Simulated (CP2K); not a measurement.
# Energy of CoSi2 along an even scaling of the cell

System: CoSi2 (Fm-3m, 3 atoms in the cell).
Method: Kohn-Sham DFT of a periodic cell, PBE, GTH-PBE with UZH-TZVP basis, spin-polarised (CP2K 2026.2).

The 6 runs differ only in the geometry, by an even scaling of the cell at fixed fractional positions. The structure derives from an entry of the Crystallography Open Database.

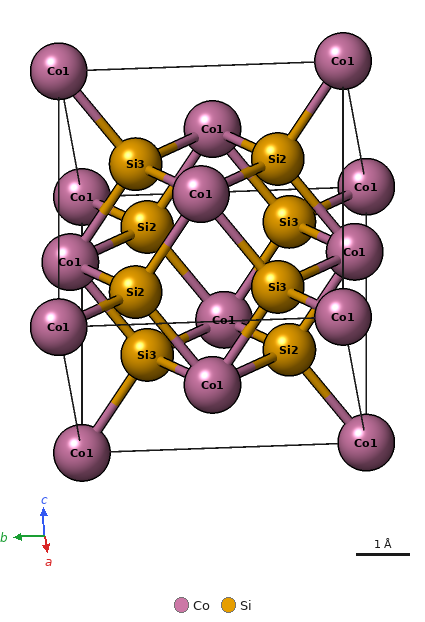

Figure 1. The structure of run 4 (ball-and-stick view of the cell 4 times as large as that of the calculation, set on its symmetry axes, seen at an oblique angle; atoms are numbered from 1 in the order of the input).

### Input of run 4
```
&GLOBAL
  PROJECT cosi2_eos
  RUN_TYPE ENERGY_FORCE
  PRINT_LEVEL LOW
&END GLOBAL
&FORCE_EVAL
  METHOD QS
  STRESS_TENSOR ANALYTICAL
  &DFT
    BASIS_SET_FILE_NAME BASIS_MOLOPT_UZH
    POTENTIAL_FILE_NAME POTENTIAL_UZH
    UKS T
    MULTIPLICITY 4
    WFN_RESTART_FILE_NAME previous-RESTART.kp
    &MGRID
      CUTOFF 850
      REL_CUTOFF 60
      NGRIDS 5
    &END MGRID
    &QS
      METHOD GPW
      EPS_DEFAULT 1.0E-10
    &END QS
    &KPOINTS
      SCHEME MONKHORST-PACK 9 9 9
      GAMMA_CENTERED T
      SYMMETRY T
      SYMMETRY_BACKEND SPGLIB
    &END KPOINTS
    &SCF
      SCF_GUESS RESTART
      EPS_SCF 1.0E-6
      MAX_SCF 150
      ADDED_MOS 15 18
      CHOLESKY OFF
      EPS_EIGVAL 1.0E-7
      &DIAGONALIZATION ON
        ALGORITHM STANDARD
      &END DIAGONALIZATION
      &MIXING ON
        METHOD BROYDEN_MIXING
        ALPHA 0.2
        BETA 1.5
        NBUFFER 10
      &END MIXING
      &SMEAR ON
        METHOD FERMI_DIRAC
        ELECTRONIC_TEMPERATURE 580.23
      &END SMEAR
    &END SCF
    &XC
      &XC_FUNCTIONAL
        &GGA_X_PBE
        &END GGA_X_PBE
        &GGA_C_PBE
        &END GGA_C_PBE
      &END XC_FUNCTIONAL
    &END XC
    &PRINT
      &KPOINTS ON
      &END KPOINTS
      &MULLIKEN ON
      &END MULLIKEN
      &MO ON
        ENERGIES T
        OCCUPATION_NUMBERS T
        &EACH
          QS_SCF 0
        &END EACH
        ADD_LAST NUMERIC
      &END MO
    &END PRINT
  &END DFT
  &SUBSYS
    &CELL
      A 3.8123458690 0.0000000000 0.0000000000
      B 1.9061729345 3.3015883706 0.0000000000
      C 1.9061729345 1.1005294569 3.1127673674
      PERIODIC XYZ
    &END CELL
    &COORD
      SCALED
      Co  0.0000000000 0.0000000000 0.0000000000
      Si  0.7500000000 0.7500000000 0.7500000000
      Si  0.2500000000 0.2500000000 0.2500000000
    &END COORD
    &KIND Co
      BASIS_SET TZVP-MOLOPT-PBE-GTH-q17
      POTENTIAL GTH-PBE-q17
      MAGNETIZATION 2.0
    &END KIND
    &KIND Si
      BASIS_SET TZVP-MOLOPT-PBE-GTH-q4
      POTENTIAL GTH-PBE-q4
    &END KIND
    &PRINT
      &ATOMIC_COORDINATES ON
      &END ATOMIC_COORDINATES
      &CELL ON
      &END CELL
      &SYMMETRY ON
      &END SYMMETRY
    &END PRINT
  &END SUBSYS
  &PRINT
    &FORCES ON
    &END FORCES
    &STRESS_TENSOR ON
    &END STRESS_TENSOR
  &END PRINT
&END FORCE_EVAL
```

Command:
```bash
OMP_NUM_THREADS=1 cp2k.psmp -i cosi2_eos.inp -o cosi2_eos.out
```

Run 3 differs from it as follows:
```diff
-      A 3.8123458690 0.0000000000 0.0000000000
-      B 1.9061729345 3.3015883706 0.0000000000
-      C 1.9061729345 1.1005294569 3.1127673674
+      A 3.7618452755 0.0000000000 0.0000000000
+      B 1.8809226377 3.2578535737 0.0000000000
+      C 1.8809226377 1.0859511913 3.0715338054
```

### Results, with one run withheld

```csv
run,volume per atom (Å³),"free energy per atom, from the lowest run given (meV)",pressure (GPa)
1,12.036,28.43,13.14
2,12.292,11.28,8.40
3,12.548,?,?
4,13.060,0.00,−3.06
5,13.316,7.37,−6.10
6,13.572,19.33,−8.81
```

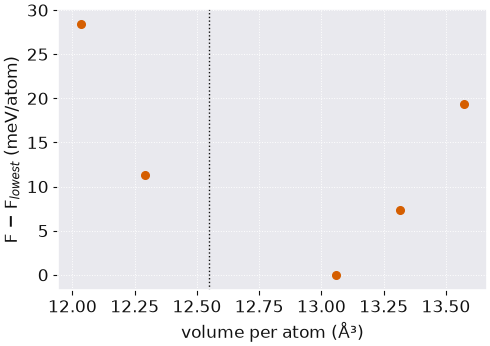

Figure 2. Free energy per atom of the runs given; the dotted line marks run 3.

Estimate the energy of run 3 from the others.

A cubic polynomial in V^(−2/3) (the Birch–Murnaghan form), fitted to the 5 runs given, misses them by under 0.01 meV per atom. With x = V^(−2/3) − 0.18245 Å⁻², it reads F = −2.2403 − 27.697 x + 4.8205e+05 x² + 7.657e+05 x³ (meV per atom). At run 3 it gives 1.32 meV per atom, and the run itself gives 1.31. The slope of the fit gives a pressure −dF/dV of 4.15 GPa there, and the run prints 4.15 GPa. The fit has its minimum at 12.829 Å³ per atom, where V d²F/dV² gives 178 GPa: the bulk modulus at this level, since symmetry fixes the shape and the positions.

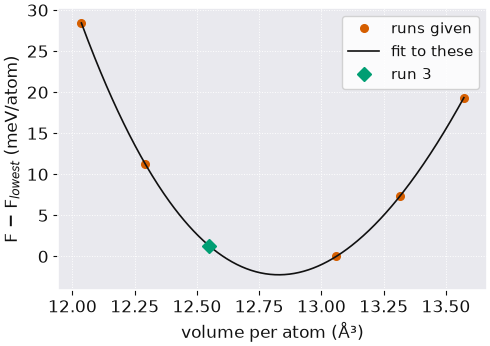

Figure 3. The fit and the withheld run.

### Some lines of the output (run 3)
```
[...]
 CELL| Volume [angstrom^3]:                                            37.643309
 CELL_REF| Volume [angstrom^3]:                                        37.643309
                        Smear method:                                FERMI_DIRAC
  Step     Update method      Time    Convergence         Total energy    Change
  Fermi energy:                                                 0.39729974180223
  Total energy:                                              -153.28379636173736
  Total energy (extrapolated to T->0):                       -153.28360636896900
 MO| E(Fermi):            0.397300 a.u.         10.811076 eV
 MO| Band gap:            0.012486 a.u.          0.339772 eV
```

Run times: 6 timed runs behind this (PBE single point; inputs of 3 atoms) took 2 to 2.3 min of wall time each (median 2.1 min), on one thread of Arm Neoverse V2. The hosts were shared with other jobs, which can slow a run.
